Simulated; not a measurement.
# The first electron to leave In³⁺

Aim: remove one electron from each of the outer sub-shells of In³⁺ ([Kr] 4d10) in turn, let the ion relax, and find the cheapest removal. The parent's configuration is the lowest that an earlier search found at this level.

Method: Dirac Kohn-Sham, BLYP, spin-unpolarised, spherical densities, finite nucleus. Code: a radial shooting solver on a logarithmic mesh, Libxc functionals.

1 further run of the same task is left out (set aside as unsound or not needed).

**Experimental background.**

NIST reports: ionisation energy of In³⁺ 55.45 ± 0.04 eV.

The results are compared with them further down.

## (1) The atom as given

- element: indium (Z = 49)
- charge: +3
- electrons: 46
- configuration: [Kr] 4d10
- nuclear rms radius: 4.6156 fm

In the logs a row gives level, spin channel, occupation and eigenvalue; Etot, Ekin, Encl (electron-nucleus), Eh (Hartree) and Exc are energies, all in hartree; err is the last residual, it the number of iterations.

A shell typed twice in an input gives the lower j, then the higher j.

## (2) The parent, In³⁺

The parent was computed earlier with the same settings: E = -5881.731355 hartree. Its outer levels (eV):

| level | occupation | energy (eV) |
| --- | --- | --- |
| 3p3/2 | 4 | -666.38 |
| 3d3/2 | 4 | -466.61 |
| 3d5/2 | 6 | -458.80 |
| 4s1/2 | 2 | -149.04 |
| 4p1/2 | 2 | -112.16 |
| 4p3/2 | 4 | -105.47 |
| 4d3/2 | 4 | -48.280 |
| 4d5/2 | 6 | -47.391 |

## (3) Remove 4d5/2: [Kr] 4d(3/2: 4, 5/2: 5)

The run's settings:

```text
Z 49
configuration [Kr] 4d4 4d5
relativity Dirac
functional b88,lyp
spin unpolarised
j_filling energy
nucleus finite rms 4.6156 fm
c 137.035999084
```

Output:

```text
1s1/2   1   2.0000       -1021.23186217
2s1/2   1   2.0000        -154.40913240
2p1/2   1   2.0000        -144.13615685
2p3/2   1   4.0000        -136.38247669
3s1/2   1   2.0000         -30.75120893
3p1/2   1   2.0000         -26.60453105
3p3/2   1   4.0000         -25.20386388
3d3/2   1   4.0000         -17.86448990
3d5/2   1   6.0000         -17.57740458
4s1/2   1   2.0000          -6.15606340
4p1/2   1   2.0000          -4.79257909
4p3/2   1   4.0000          -4.54241231
4d3/2   1   4.0000          -2.40638336
4d5/2   1   5.0000          -2.37145515
Etot -5879.678589109229
Ekin 6178.333119161212
Encl -14187.442386056431
Eh 2288.5156937326333
Exc -159.08501594664367
err 2.7203496957662993e-09
it 15
```

E − E(parent) = 55.859 eV.

## (4) Remove 4d3/2: [Kr] 4d(3/2: 3, 5/2: 6)

Settings, as their differences from step 3:

```diff
@@ -1,3 +1,3 @@
 Z 49
-configuration [Kr] 4d4 4d5
+configuration [Kr] 4d3 4d6
 relativity Dirac
```

Output:

```text
1s1/2   1   2.0000       -1021.23884049
2s1/2   1   2.0000        -154.41535595
2p1/2   1   2.0000        -144.14261668
2p3/2   1   4.0000        -136.38888220
3s1/2   1   2.0000         -30.75634421
3p1/2   1   2.0000         -26.60968042
3p3/2   1   4.0000         -25.20899405
3d3/2   1   4.0000         -17.86963635
3d5/2   1   6.0000         -17.58253995
4s1/2   1   2.0000          -6.15929432
4p1/2   1   2.0000          -4.79561383
4p3/2   1   4.0000          -4.54532885
4d3/2   1   3.0000          -2.40872010
4d5/2   1   6.0000          -2.37375349
Etot -5879.643641699393
Ekin 6178.229249875309
Encl -14187.105606967318
Eh 2288.3109902780834
Exc -159.07827488546687
err 2.738459764203424e-09
it 15
```

E − E(parent) = 56.810 eV.

## (5) Remove 4p3/2: [Ar] 3d10 4s2 4p(1/2: 2, 3/2: 3) 4d10

Settings, as their differences from step 4:

```diff
@@ -1,3 +1,3 @@
 Z 49
-configuration [Kr] 4d3 4d6
+configuration [Ar] 3d10 4s2 4p2 4p3 4d10
 relativity Dirac
```

Output:

```text
1s1/2   1   2.0000       -1021.37733902
2s1/2   1   2.0000        -154.49943088
2p1/2   1   2.0000        -144.23305562
2p3/2   1   4.0000        -136.47749605
3s1/2   1   2.0000         -30.83649214
3p1/2   1   2.0000         -26.69033409
3p3/2   1   4.0000         -25.28930011
3d3/2   1   4.0000         -17.94751804
3d5/2   1   6.0000         -17.66037342
4s1/2   1   2.0000          -6.20786595
4p1/2   1   2.0000          -4.84129424
4p3/2   1   3.0000          -4.58920291
4d3/2   1   4.0000          -2.44361289
4d5/2   1   6.0000          -2.40807717
Etot -5877.502508104957
Ekin 6176.05079606198
Encl -14179.812653205634
Eh 2285.1952284529652
Exc -158.9358794142682
err 3.4570836989772215e-09
it 15
```

E − E(parent) = 115.07 eV.

## (6) Remove 4p1/2: [Ar] 3d10 4s2 4p(1/2: 1, 3/2: 4) 4d10

Settings, as their differences from step 5:

```diff
@@ -1,3 +1,3 @@
 Z 49
-configuration [Ar] 3d10 4s2 4p2 4p3 4d10
+configuration [Ar] 3d10 4s2 4p1 4p4 4d10
 relativity Dirac
```

Output:

```text
1s1/2   1   2.0000       -1021.40498769
2s1/2   1   2.0000        -154.51880167
2p1/2   1   2.0000        -144.25289217
2p3/2   1   4.0000        -136.49710634
3s1/2   1   2.0000         -30.85333682
3p1/2   1   2.0000         -26.70721607
3p3/2   1   4.0000         -25.30604841
3d3/2   1   4.0000         -17.96425653
3d5/2   1   6.0000         -17.67707339
4s1/2   1   2.0000          -6.21553140
4p1/2   1   1.0000          -4.84829660
4p3/2   1   4.0000          -4.59579945
4d3/2   1   4.0000          -2.44843376
4d5/2   1   6.0000          -2.41278200
Etot -5877.250213800123
Ekin 6175.246682276393
Encl -14178.157233412845
Eh 2284.579270378528
Exc -158.91893304219852
err 3.4969219325081072e-09
it 15
```

E − E(parent) = 121.94 eV.

## (7) Ion rearranged (move 4d5/2 to 5s1/2 after a removal): [Kr] 4d(3/2: 4, 5/2: 4) 5s1

Settings, as their differences from step 6:

```diff
@@ -1,3 +1,3 @@
 Z 49
-configuration [Ar] 3d10 4s2 4p1 4p4 4d10
+configuration [Kr] 4d4 4d4 5s1
 relativity Dirac
```

Output:

```text
1s1/2   1   2.0000       -1021.49280896
2s1/2   1   2.0000        -154.68753978
2p1/2   1   2.0000        -144.41343371
2p3/2   1   4.0000        -136.66016404
3s1/2   1   2.0000         -31.01741893
3p1/2   1   2.0000         -26.87114578
3p3/2   1   4.0000         -25.46997660
3d3/2   1   4.0000         -18.13331887
3d5/2   1   6.0000         -17.84603648
4s1/2   1   2.0000          -6.38324720
4p1/2   1   2.0000          -5.01231365
4p3/2   1   4.0000          -4.75791849
4d3/2   1   4.0000          -2.59611990
4d5/2   1   4.0000          -2.55949707
5s1/2   1   1.0000          -1.75335393
Etot -5878.928141347174
Ekin 6177.815675356676
Encl -14175.483751550983
Eh 2277.4165819667096
Exc -158.67664711957656
err 2.443227542008971e-09
it 15
```

E − E(parent) = 76.279 eV.

## (8) Ion rearranged (move 4d5/2 to 5p1/2 after a removal): [Kr] 4d(3/2: 4, 5/2: 4) 5p(1/2: 1, 3/2: 0)

Settings, as their differences from step 7:

```diff
@@ -1,3 +1,3 @@
 Z 49
-configuration [Kr] 4d4 4d4 5s1
+configuration [Kr] 4d4 4d4 5p1 5p0
 relativity Dirac
```

Output:

```text
1s1/2   1   2.0000       -1021.53252284
2s1/2   1   2.0000        -154.72731274
2p1/2   1   2.0000        -144.45288618
2p3/2   1   4.0000        -136.69966726
3s1/2   1   2.0000         -31.05809384
3p1/2   1   2.0000         -26.91177776
3p3/2   1   4.0000         -25.51060543
3d3/2   1   4.0000         -18.17393171
3d5/2   1   6.0000         -17.88665378
4s1/2   1   2.0000          -6.42301686
4p1/2   1   2.0000          -5.05172601
4p3/2   1   4.0000          -4.79715513
4d3/2   1   4.0000          -2.63338768
4d5/2   1   4.0000          -2.59663684
5p1/2   1   1.0000          -1.43216252
5p3/2   1   0.0000          -1.39379877
Etot -5878.585544161233
Ekin 6177.43747346058
Encl -14173.035991731864
Eh 2275.6374266960993
Exc -158.6244525860481
err 2.444393179694419e-09
it 15
```

E − E(parent) = 85.602 eV.

## (9) Results

| case | final configuration | Δ-SCF (eV) | −ε of the level emptied (eV) |
| --- | --- | --- | --- |
| remove 4d5/2 | [Kr] 4d(3/2: 4, 5/2: 5) | 55.859 | 47.391 |
| remove 4d3/2 | [Kr] 4d(3/2: 3, 5/2: 6) | 56.810 | 48.280 |
| ion rearranged (move 4d5/2 to 5s1/2 after a removal) | [Kr] 4d(3/2: 4, 5/2: 4) 5s1 | 76.279 | - |
| ion rearranged (move 4d5/2 to 5p1/2 after a removal) | [Kr] 4d(3/2: 4, 5/2: 4) 5p(1/2: 1, 3/2: 0) | 85.602 | - |
| remove 4p3/2 | [Ar] 3d10 4s2 4p(1/2: 2, 3/2: 3) 4d10 | 115.07 | 105.47 |
| remove 4p1/2 | [Ar] 3d10 4s2 4p(1/2: 1, 3/2: 4) 4d10 | 121.94 | 112.16 |

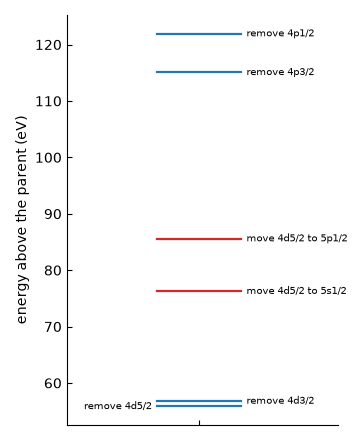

Cost of each removal (blue) and rearrangement (red).

In words: The 4d5/2 electron leaves first, at 55.859 eV; the next cheapest, 4d3/2, costs 56.810 eV. 4d5/2 is also the highest occupied level of the parent. NIST lists 55.45 eV (measured), between the same two configurations. Spin polarisation and multiplet splitting are left out, so open shells lie too high by an amount that depends on their filling.

Run times: 7 timed runs behind this took 0.1 to 0.11 s of wall time each (median 0.1 s), on one thread (processor not recorded).
